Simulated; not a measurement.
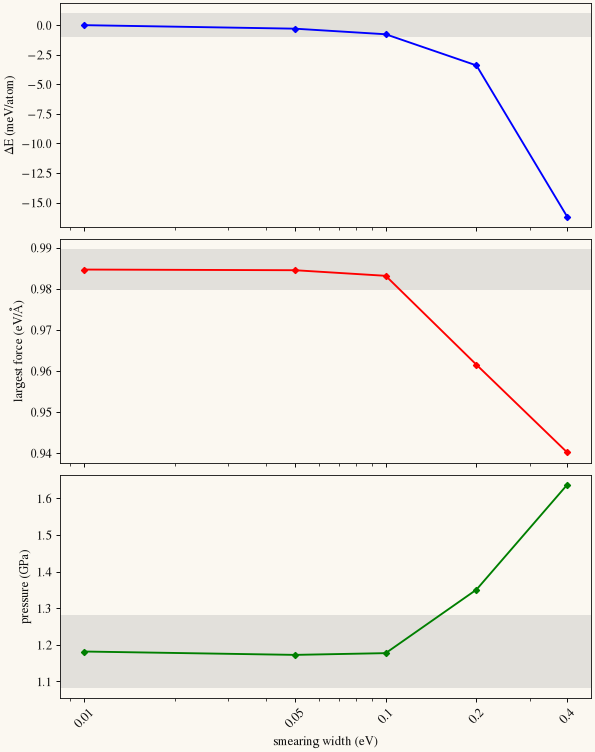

Convergence test: the smearing width is varied and all else is held.
- system: Ga$_{2}$Cu (P4/mmm, 3 atoms in the cell)
- method: DFT PBE, scalar-relativistic, plane waves, PAW; cutoff 420 eV, 7×7×4 k-mesh, Gaussian smearing
ΔE is the free energy less its value at the smallest setting, 0.01 eV.
Dashed lines or grey bands mark the tolerance: 1 meV/atom, 0.005 eV/Å and 0.1 GPa.
The atoms sit off their equilibrium sites.

Question: What is enough for the free energy to 1 meV/atom?

Answer: The free energy is within 1 meV/atom of the smallest setting's value from 0.1 eV down. It is off by −16 meV/atom at 0.4 eV and −3.4 meV/atom at 0.2 eV. The free energy falls with the width because it holds the −TS term of the fractional occupations.

Question: How does the largest force behave (tolerance 0.005 eV/Å)?

Answer: The largest force is within 0.005 eV/Å of the smallest setting's value from 0.1 eV down. It is 0.940 eV/Å at 0.4 eV, 0.962 eV/Å at 0.2 eV and 0.985 eV/Å at 0.01 eV.

Question: How does the pressure behave (tolerance 0.1 GPa)?

Answer: The pressure is within 0.1 GPa of the smallest setting's value from 0.1 eV down. It is 1.64 GPa at 0.4 eV, 1.35 GPa at 0.2 eV and 1.18 GPa at 0.01 eV.

Run times: 5 timed runs behind this (PBE single point; inputs of 3 atoms) needed 0.73 to 0.75 s of wall time each (median 0.74 s), on 2 threads (processor not recorded). The program was a development build.
